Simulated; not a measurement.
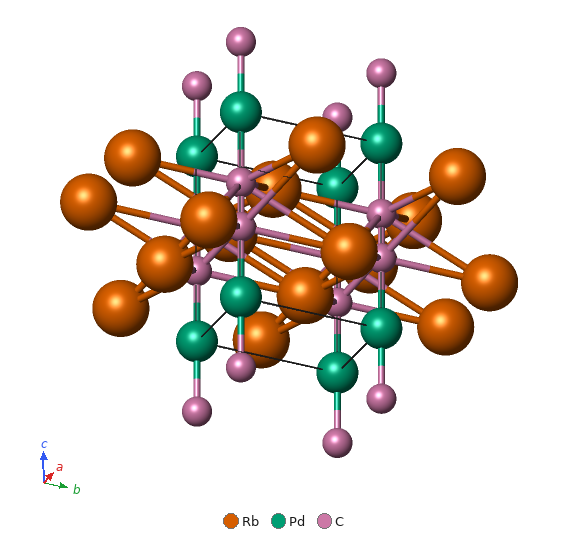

Structure drawing (ball-and-stick), viewed from a general direction. Lines trace the edges of the unit cell. The first bonded neighbours in the surrounding cells are also shown.

Rb₂PdC₂, a = 5.35 Å, b = 5.35 Å, c = 5.28 Å, α = 90.04°, β = 90.03°, γ = 120.19°.

Setup: unnamed code, DFT PBE+D3(BJ), scalar-relativistic, plane waves, PAW; plane waves up to 420 eV, k-points on a 6×6×4 grid, Gaussian smearing of 0.02 eV, no spin polarisation.

How large a gap does the method give, if there is one?

A semiconductor at this level, with a gap of 1.58 eV on the k-mesh (the true edges may lie between mesh points, so the gap can be somewhat smaller).

Its origin is a structure as deposited in the Crystallography Open Database. The final geometry of a relaxation with the program, DFT PBE+D3(BJ), scalar-relativistic, plane waves, PAW is shown.

The PBE+D3(BJ) cell relaxation behind this (5 atoms in its input) took 70 s (wall time) on 2 threads of Arm Neoverse V1, with a peak memory of 0.53 GiB. The host was shared with other jobs. The program was a development build.
